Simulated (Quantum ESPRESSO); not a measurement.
# GaP (F-43m): phonons by level of theory, part 2 of 4

Aim: how far do the phonons of GaP (F-43m) hang on the functional and the potentials?

Quantum ESPRESSO 7.5; DFT LDA, scalar-relativistic, plane waves, PseudoDojo norm-conserving pseudopotentials.

So far, gap on the k-mesh (eV): step 2 (a probe with smearing) 1.50; step 3 (relaxation) 1.44.

### 5. Linear response at Γ

At q = 0 one unit cell holds all displacements; symmetry groups them into irreducible representations that are solved one by one. The response to a field gives ε∞ and the Born charges, which polar modes need.

ph.in

```
phonons
&inputph
   prefix = 'x'
   outdir = './tmp'
   fildyn = 'g.dyn'
   tr2_ph = 1.0d-18
   epsil = .true.
/
0.000000000000 0.000000000000 0.000000000000
```

Run with:

```bash
$ OMP_NUM_THREADS=1 mpirun -n 4 ph.x -nk 4 -in ph.in > ph.out
```

The program printed:

```text
[banners, grids, parts of the stress and lines that vanish by symmetry left out]
[banner, memory and clock lines left out]
Program PHONON v.7.5

     ./tmp/x.save/

     IMPORTANT: XC functional enforced from input :
     Exchange-correlation= PW
                           (   1   4   0   0   0   0   0)
     Any further DFT definition will be discarded
     Please, verify this is what you really want

     G-vector sticks info

     Reading collected, re-writing distributed wavefunctions in ./tmp/

     Number and degeneracy of irreps per q-point
       N         xq(1)         xq(2)         xq(3)   N irreps
       1   0.000000000   0.000000000   0.000000000       2
        3   3

     Calculation of q =    0.0000000   0.0000000   0.0000000

     phonons

     bravais-lattice index     =            2
     lattice parameter (alat)  =      10.1808  a.u.
     unit-cell volume          =     263.8088 (a.u.)^3
     number of atoms/cell      =            2
     number of atomic types    =            2
     kinetic-energy cut-off    =      80.0000  Ry
     charge density cut-off    =     320.0000  Ry
     convergence threshold     =      1.0E-18
     beta                      =       0.7000
     number of iterations used =            4
     Exchange-correlation= PW
                           (   1   4   0   0   0   0   0)

     celldm(1)=   10.18083  celldm(2)=    0.00000  celldm(3)=    0.00000
     celldm(4)=    0.00000  celldm(5)=    0.00000  celldm(6)=    0.00000

     crystal axes: (cart. coord. in units of alat)
               a(1) = ( -0.5000  0.0000  0.5000 )
               a(2) = (  0.0000  0.5000  0.5000 )
               a(3) = ( -0.5000  0.5000  0.0000 )

     reciprocal axes: (cart. coord. in units 2 pi/alat)
               b(1) = ( -1.0000 -1.0000  1.0000 )
               b(2) = (  1.0000  1.0000  1.0000 )
               b(3) = ( -1.0000  1.0000 -1.0000 )

     Atoms inside the unit cell:

     Cartesian axes

     site n.  atom      mass           positions (alat units)
        1  Ga     69.7230   tau(    1) = (    0.00000    0.00000    0.00000  )
        2  P      30.9738   tau(    2) = (   -0.25000    0.25000    0.25000  )

     Computing dynamical matrix for
                    q = (   0.0000000   0.0000000   0.0000000 )

     25 Sym.Ops. (with q -> -q+G )

     G cutoff =  840.1491  (  25605 G-vectors)     FFT grid: ( 45, 45, 45)
     number of k points=    29
                       cart. coord. in units 2pi/alat
        k(    1) = (   0.0000000   0.0000000   0.0000000), wk =   0.0039062
        k(    2) = (  -0.1250000   0.1250000  -0.1250000), wk =   0.0312500
        k(    3) = (  -0.2500000   0.2500000  -0.2500000), wk =   0.0312500
        [... further k-points left out ...]

     PseudoPot. # 1 for Ga read from file:
     ./pseudo/Ga.upf
     Pseudo is Norm-conserving + core correction, Zval = 13.0
     Using radial grid of 1858 points,  6 beta functions with:
                l(1) =   0
                l(2) =   0
                l(3) =   1
                l(4) =   1
                l(5) =   2
                l(6) =   2

     PseudoPot. # 2 for P  read from file:
     ./pseudo/P.upf
     Pseudo is Norm-conserving + core correction, Zval =  5.0
     Using radial grid of 1298 points,  6 beta functions with:
                l(1) =   0
                l(2) =   0
                l(3) =   1
                l(4) =   1
                l(5) =   2
                l(6) =   2

     Mode symmetry, T_d (-43m)  point group:

     Electric field:
     Dielectric constant
     Born effective charges as d Force / d E

     Atomic displacements:
     There are    2 irreducible representations

     Representation     1      3 modes -  To be done

     Representation     2      3 modes -  To be done

     Alpha used in Ewald sum =   2.8000

     Electric Fields Calculation

      iter #   1   av.it.:   8.6
      thresh= 1.000E-02 alpha_mix =  0.700 |ddv_scf|^2 =  8.080E-08

      iter #   2   av.it.:  16.5
      thresh= 2.842E-05 alpha_mix =  0.700 |ddv_scf|^2 =  5.936E-09

      iter #   3   av.it.:  16.4
      thresh= 7.705E-06 alpha_mix =  0.700 |ddv_scf|^2 =  5.089E-11

      iter #   4   av.it.:  17.5
      thresh= 7.133E-07 alpha_mix =  0.700 |ddv_scf|^2 =  4.512E-12

      iter #   5   av.it.:  17.1
      thresh= 2.124E-07 alpha_mix =  0.700 |ddv_scf|^2 =  1.497E-13

      iter #   6   av.it.:  15.8
      thresh= 3.869E-08 alpha_mix =  0.700 |ddv_scf|^2 =  2.797E-15

      iter #   7   av.it.:  16.7
      thresh= 5.289E-09 alpha_mix =  0.700 |ddv_scf|^2 =  7.627E-17

      iter #   8   av.it.:  17.4
      thresh= 8.733E-10 alpha_mix =  0.700 |ddv_scf|^2 =  9.053E-20

     End of electric fields calculation

          Dielectric constant in cartesian axis

          (      11.587912828       0.000000000       0.000000000 )
          (       0.000000000      11.587912828       0.000000000 )
          (       0.000000000       0.000000000      11.587912828 )

          Effective charges (d Force / dE) in cartesian axis without acoustic sum rule applied (asr)

           atom    1  Ga    Mean Z*:        2.04106
      Ex  (        2.04106        0.00000        0.00000 )
      Ey  (        0.00000        2.04106       -0.00000 )
      Ez  (        0.00000       -0.00000        2.04106 )
           atom    2  P     Mean Z*:       -2.16062
      Ex  (       -2.16062       -0.00000        0.00000 )
      Ey  (       -0.00000       -2.16062        0.00000 )
      Ez  (       -0.00000       -0.00000       -2.16062 )

          Effective charges Sum: Mean:       -0.11956
             -0.11956        0.00000        0.00000
              0.00000       -0.11956       -0.00000
              0.00000       -0.00000       -0.11956

          Effective charges (d Force / dE) in cartesian axis with asr applied:
           atom    1  Ga    Mean Z*:        2.10084
      E*x (        2.10084        0.00000        0.00000 )
      E*y (        0.00000        2.10084       -0.00000 )
      E*z (        0.00000       -0.00000        2.10084 )
           atom    2  P     Mean Z*:       -2.10084
      E*x (       -2.10084       -0.00000       -0.00000 )
      E*y (       -0.00000       -2.10084        0.00000 )
      E*z (       -0.00000        0.00000       -2.10084 )

     Representation #   1 modes #   1   2   3

     Self-consistent Calculation

      iter #   1   av.it.:   7.8
      thresh= 1.000E-02 alpha_mix =  0.700 |ddv_scf|^2 =  4.599E-08

      iter #   2   av.it.:  16.7
      thresh= 2.144E-05 alpha_mix =  0.700 |ddv_scf|^2 =  3.745E-09

      iter #   3   av.it.:  16.7
      thresh= 6.120E-06 alpha_mix =  0.700 |ddv_scf|^2 =  6.049E-11

      iter #   4   av.it.:  17.3
      thresh= 7.777E-07 alpha_mix =  0.700 |ddv_scf|^2 =  6.731E-12

      iter #   5   av.it.:  17.2
      thresh= 2.594E-07 alpha_mix =  0.700 |ddv_scf|^2 =  2.455E-14

      iter #   6   av.it.:  16.8
      thresh= 1.567E-08 alpha_mix =  0.700 |ddv_scf|^2 =  1.749E-16

[...]
End of self-consistent calculation

     Convergence has been achieved

     Representation #   2 modes #   4   5   6

     Self-consistent Calculation

[...]
iter #   3   av.it.:  17.6
      thresh= 8.680E-05 alpha_mix =  0.700 |ddv_scf|^2 =  6.711E-10

      iter #   4   av.it.:  17.6
      thresh= 2.591E-06 alpha_mix =  0.700 |ddv_scf|^2 =  1.531E-11

      iter #   5   av.it.:  17.2
      thresh= 3.913E-07 alpha_mix =  0.700 |ddv_scf|^2 =  2.000E-13

      iter #   6   av.it.:  17.1
      thresh= 4.472E-08 alpha_mix =  0.700 |ddv_scf|^2 =  5.033E-15

      iter #   7   av.it.:  16.6
      thresh= 7.094E-09 alpha_mix =  0.700 |ddv_scf|^2 =  1.633E-16

      iter #   8   av.it.:  17.3
      thresh= 1.278E-09 alpha_mix =  0.700 |ddv_scf|^2 =  2.731E-18

      iter #   9   av.it.:  17.0
      thresh= 1.652E-10 alpha_mix =  0.700 |ddv_scf|^2 =  5.260E-20

     End of self-consistent calculation

     Convergence has been achieved

     Number of q in the star =    1
     List of q in the star:
          1   0.000000000   0.000000000   0.000000000

          Dielectric constant in cartesian axis

          (      11.587912828       0.000000000       0.000000000 )
          (       0.000000000      11.587912828       0.000000000 )
          (       0.000000000       0.000000000      11.587912828 )

          Effective charges (d Force / dE) in cartesian axis without acoustic sum rule applied (asr)

           atom    1  Ga    Mean Z*:        2.04106
      Ex  (        2.04106        0.00000        0.00000 )
      Ey  (        0.00000        2.04106       -0.00000 )
      Ez  (        0.00000       -0.00000        2.04106 )
           atom    2  P     Mean Z*:       -2.16062
      Ex  (       -2.16062       -0.00000        0.00000 )
      Ey  (       -0.00000       -2.16062        0.00000 )
      Ez  (       -0.00000       -0.00000       -2.16062 )

          Effective charges Sum: Mean:       -0.11956
             -0.11956        0.00000        0.00000
              0.00000       -0.11956       -0.00000
              0.00000       -0.00000       -0.11956

          Effective charges (d Force / dE) in cartesian axis with asr applied:
           atom    1  Ga    Mean Z*:        2.10084
      E*x (        2.10084        0.00000        0.00000 )
      E*y (        0.00000        2.10084       -0.00000 )
      E*z (        0.00000       -0.00000        2.10084 )
           atom    2  P     Mean Z*:       -2.10084
      E*x (       -2.10084       -0.00000       -0.00000 )
      E*y (       -0.00000       -2.10084        0.00000 )
      E*z (       -0.00000        0.00000       -2.10084 )

     Diagonalizing the dynamical matrix

     q = (    0.000000000   0.000000000   0.000000000 )

 **************************************************************************
     freq (    1) =       0.088612 [THz] =       2.955786 [cm-1]
     freq (    2) =       0.088612 [THz] =       2.955786 [cm-1]
     freq (    3) =       0.088612 [THz] =       2.955786 [cm-1]
     freq (    4) =      10.949887 [THz] =     365.248904 [cm-1]
     freq (    5) =      10.949887 [THz] =     365.248904 [cm-1]
     freq (    6) =      10.949887 [THz] =     365.248904 [cm-1]
 **************************************************************************

     Mode symmetry, T_d (-43m)  point group:

     freq (   1-   3) =          3.0  [cm-1]   --> T_2  G_15 P_4   I+R
     freq (   4-   6) =        365.2  [cm-1]   --> T_2  G_15 P_4   I+R
```

The job ended after 1.9 min (4 MPI ranks of INTEL XEON PLATINUM 8581C at 2.10GHz (Emerald Rapids), shared host).

This step gave:

```yaml
miss_of_the_charge_sum_rule: 0.1196 e
largest_acoustic_frequency_at_the_zone_centre_before_the_sum_rule: 2.96 cm⁻¹
highest_optical_zone_centre_mode_no_lo_to_term: 365.2 cm⁻¹
lowest_optical_zone_centre_mode: 365.2 cm⁻¹
mean_high_frequency_dielectric_constant: 11.59
largest_born_charge_in_size_third_of_the_trace: 2.161 e
```

Born charge (rows field, columns displacement), before the sum rule (e), principal values of the symmetric part by kind of site:

| atom | atoms with these values | low | middle | high | mean |
| --- | --- | --- | --- | --- | --- |
| Ga1 | 1 | 2.04 | 2.04 | 2.04 | 2.04 |
| P2 | 1 | -2.16 | -2.16 | -2.16 | -2.16 |

In full for P2:

```
-2.16  0.00  0.00
 0.00 -2.16  0.00
 0.00  0.00 -2.16
```

High-frequency dielectric tensor:

```
11.59  0.00  0.00
 0.00 11.59  0.00
 0.00  0.00 11.59
```

The acoustic modes at Γ come out as far as 3.0 cm⁻¹ from zero, where they should vanish, a small numerical error; the Born charges miss their sum rule by 0.12 e, too much: mesh or cutoff is short for the field response.

### 6. Modes with the sum rule

A rigid shift of the crystal must cost nothing, but grids and finite bases break this; the acoustic sum rule is imposed before the matrix is diagonalised again. With Born charges the intensities follow, and the static dielectric tensor.

dynmat.in

```
&input
   fildyn = 'g.dyn'
   asr = 'simple'
   fileig = 'dynmat.eig'
   lperm = .true.
/
```

Run with:

```bash
$ dynmat.x -in dynmat.in > dynmat.out
```

The program printed:

```text
[banner, memory and clock lines left out]
Program DYNMAT v.7.5

     Reading Dynamical Matrix from file g.dyn
     ...Force constants read
     ...epsilon and Z* read
     A direction for q was not specified:TO-LO splitting will be absent

     Polarizability (A^3 units)
     multiply by 0.220784 for Clausius-Mossotti correction
        32.937689    0.000000    0.000000
         0.000000   32.937689    0.000000
         0.000000    0.000000   32.937689

     IR activities are in (D/A)^2/amu units

# mode   [cm-1]    [THz]      IR
    1      0.00    0.0000    0.0000
    2      0.00    0.0000    0.0000
    3      0.00    0.0000    0.0000
    4    365.24   10.9497    4.7479
    5    365.24   10.9497    4.7479
    6    365.24   10.9497    4.7479

Electronic dielectric permittivity tensor (relative, adimensional)
        11.587913    0.000000    0.000000
         0.000000   11.587913    0.000000
         0.000000    0.000000   11.587913

 ... with zone-center polar mode contributions
        13.529670    0.000000    0.000000
         0.000000   13.529670    0.000000
         0.000000    0.000000   13.529670
```

The job ended after 0.56 s (1 thread).

Numbers from this step:

- mean static dielectric constant: 13.53

Unit eigenvectors of the mass-weighted matrix after the sum rule; no LO-TO term. The modes at Γ (shares of kinetic energy by element, %):

| mode | frequency (cm⁻¹) | symmetry | Ga % | P % |
| --- | --- | --- | --- | --- |
| 1 | 0.0 | acoustic | 69 | 31 |
| 2 | 0.0 | acoustic | 69 | 31 |
| 3 | 0.0 | acoustic | 69 | 31 |
| 4 | 365.2 | T2 | 31 | 69 |
| 5 | 365.2 | T2 | 31 | 69 |
| 6 | 365.2 | T2 | 31 | 69 |

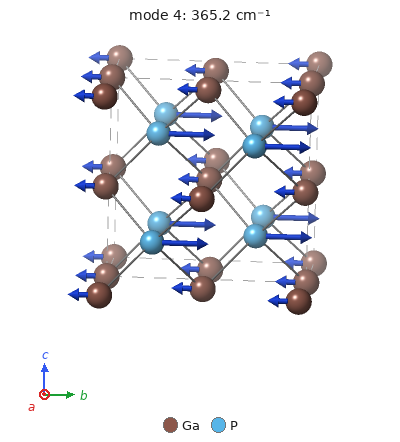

Displacement patterns of mode 4 at Γ; arrows are exaggerated. Bonds to atoms that aren't drawn are left out. 2×1×1 conventional cells are drawn. Some periodic images of atoms are drawn too.

Degenerate modes summed, no LO-TO term. Infrared lines, with heights relative to the strongest:

| position (cm⁻¹) | lines merged | label | IR intensity, relative |
| --- | --- | --- | --- |
| 365 | 3 | T2 | 100 |

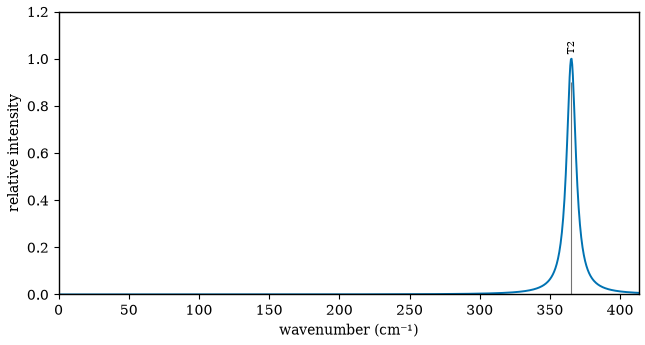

The infrared spectrum, broadened with Lorentzians of width 8 cm⁻¹; bars mark the lines.

Static dielectric tensor (ions relaxed, fixed cell):

```
13.53  0.00  0.00
 0.00 13.53  0.00
 0.00  0.00 13.53
```

The rule moves no optical mode by more than 0.1 cm⁻¹.

### 7. Modes along a direction of q (1 0 0)

A longitudinal polar mode sets up a macroscopic field that stiffens it; the term hangs on the direction from which q goes to zero.

dynmat.in

```
&input
   fildyn = 'g.dyn'
   asr = 'simple'
   fileig = 'dynmat.eig'
   q(1) = 1.0
   q(2) = 0.0
   q(3) = 0.0
/
```

Run with:

```bash
$ dynmat.x -in dynmat.in > dynmat.out
```

The program printed:

```text
[banner, memory and clock lines left out]
Program DYNMAT v.7.5

     Reading Dynamical Matrix from file g.dyn
     ...Force constants read
     ...epsilon and Z* read

     Polarizability (A^3 units)
     multiply by 0.220784 for Clausius-Mossotti correction
        32.937689    0.000000    0.000000
         0.000000   32.937689    0.000000
         0.000000    0.000000   32.937689

     IR activities are in (D/A)^2/amu units

# mode   [cm-1]    [THz]      IR
    1      0.00    0.0000    0.0000
    2      0.00    0.0000    0.0000
    3      0.00    0.0000    0.0000
    4    365.24   10.9497    4.7479
    5    365.24   10.9497    4.7479
    6    394.66   11.8316    4.7479
```

It took 0.56 s on 1 thread.

Read from the output:

```
highest mode moved by the LO-TO term : 394.7 cm⁻¹
```

Zone-centre frequencies as printed; negative means imaginary. Modes:

| mode | frequency (cm⁻¹) |
| --- | --- |
| 1 | 0 |
| 2 | 0 |
| 3 | 0 |
| 4 | 365.2 |
| 5 | 365.2 |
| 6 | 394.7 |

The field moves one mode, from 365 to 395 cm⁻¹; the others stay.

### 8. Relaxing the cell and atoms, PBE, PseudoDojo NC

Each level has its own equilibrium cell, and frequencies belong to that cell.

The potential files change with the level, under the same file names as before.

This step: DFT PBE, scalar-relativistic, plane waves, PseudoDojo norm-conserving pseudopotentials (Quantum ESPRESSO 7.5).

relax.in

```
&control
   calculation = 'vc-relax'
   prefix = 'x'
   outdir = './tmp'
   pseudo_dir = './pseudo'
   tprnfor = .true.
   tstress = .true.
   forc_conv_thr = 2.0d-05
   etot_conv_thr = 1.0d-07
   nstep = 40
/
&system
   ibrav = 2
   celldm(1) = 10.18082738
   nat = 2
   ntyp = 2
   ecutwfc = 96
   occupations = 'fixed'
   nbnd = 11
/
&electrons
   conv_thr = 1.0d-11
   mixing_beta = 0.7
   electron_maxstep = 100
/
&ions
/
&cell
   press_conv_thr = 0.2
/
ATOMIC_SPECIES
 Ga     69.7230  Ga.upf
 P      30.9738  P.upf
ATOMIC_POSITIONS crystal
 Ga     0.000000000   0.000000000   0.000000000
 P      0.250000000   0.250000000   0.250000000
K_POINTS automatic
 8 8 8 0 0 0
```

Run with:

```bash
$ OMP_NUM_THREADS=1 mpirun -n 4 pw.x -nk 4 -in relax.in > relax.out
```

The program printed:

```text
[banners, grids, parts of the stress and lines that vanish by symmetry left out]
[banner, memory and clock lines left out]
Program PWSCF v.7.5

[...]
kinetic-energy cutoff     =      96.0000  Ry
     charge density cutoff     =     384.0000  Ry
     scf convergence threshold =      1.0E-11
[...]
energy convergence thresh.=      1.0E-07
     force convergence thresh. =      2.0E-05
     press convergence thresh. =      2.0E-01
     Exchange-correlation= PBE
                           (   1   4   3   4   0   0   0)
[...]
24 Sym. Ops. (no inversion) found
[...]
number of k points=    29
[...]
End of self-consistent calculation
[...]
highest occupied, lowest unoccupied level (ev):     8.0806    9.6615
!    total energy              =    -166.85464885 Ry
[...]
convergence has been achieved in  10 iterations
[...]
kinetic-energy cutoff     =      96.0000  Ry
     charge density cutoff     =     384.0000  Ry
     scf convergence threshold =      1.0E-13
[...]
press convergence thresh. =      2.0E-01
     Exchange-correlation= PBE
                           (   1   4   3   4   0   0   0)
[...]
24 Sym. Ops. (no inversion) found
[...]
number of k points=    29
[...]
End of self-consistent calculation
[...]
highest occupied, lowest unoccupied level (ev):     7.2041    8.7629
!    total energy              =    -166.85809712 Ry
[...]
convergence has been achieved in  12 iterations
[...]
atom    1 type  1   force =    -0.00000000   -0.00000000    0.00000000
     atom    2 type  2   force =     0.00000000    0.00000000   -0.00000000
     Total force =     0.000000     Total SCF correction =     0.000000
[...]
total   stress  (Ry/bohr**3)                   (kbar)     P=        0.01
[...]
XML data file, charge density, pseudopotentials, collected wavefunctions
```

The job ended after 28 s (4 MPI ranks).

The steps of the relaxation:

| step | energy less that of the first step (eV) | largest force (eV/Å) | pressure (GPa) | volume (Å³) |
| --- | --- | --- | --- | --- |
| 1 | 0.0000 | 0.0000 | 5.93 | 39.09 |
| 2 | -0.0331 | 0.0000 | 3.04 | 40.29 |
| 3 | -0.0467 | 0.0000 | 0.30 | 41.62 |
| 4 | -0.0468 | 0.0000 | 0.02 | 41.77 |
| 5 | -0.0468 | 0.0000 | 0.00 | 41.78 |
| 6 | -0.0469 | 0.0000 | 0.00 | 41.78 |

| conventional cell, symmetrised | before | after | change |
| --- | --- | --- | --- |
| a (Å) | 5.387 | 5.508 | +2.2 % |
| b (Å) | 5.387 | 5.508 | +2.2 % |
| c (Å) | 5.387 | 5.508 | +2.2 % |
| volume (Å³/atom) | 19.55 | 20.89 | +6.9 % |

The relaxed structure:

```xyz
2
Lattice="-2.7541 0.0000 2.7541 0.0000 2.7541 2.7541 -2.7541 2.7541 0.0000" Properties=species:S:1:pos:R:3 pbc="T T T"
Ga    0.0000    0.0000    0.0000
P    -1.3771    1.3771    1.3771
```

Numbers from this step:

```
volume per atom   : 20.89 Å³
pressure          : 0.001 GPa
gap on the k-mesh : 1.559 eV
```

The volume changes by +6.9 % from the cell with which this run began.

[end of part 2 of 4]

[Host names and launcher messages were left out of these logs when they were recorded.]

[Logs are printed without paths, hosts, clocks, repeated set-up lines and the standing remarks that a program may print on its own settings, such as how far it seeks lower states.]

[Hosts, paths, dates, database ids (printed as entryN), source tags and the programs' standing remarks are cut or masked in the printed files.]
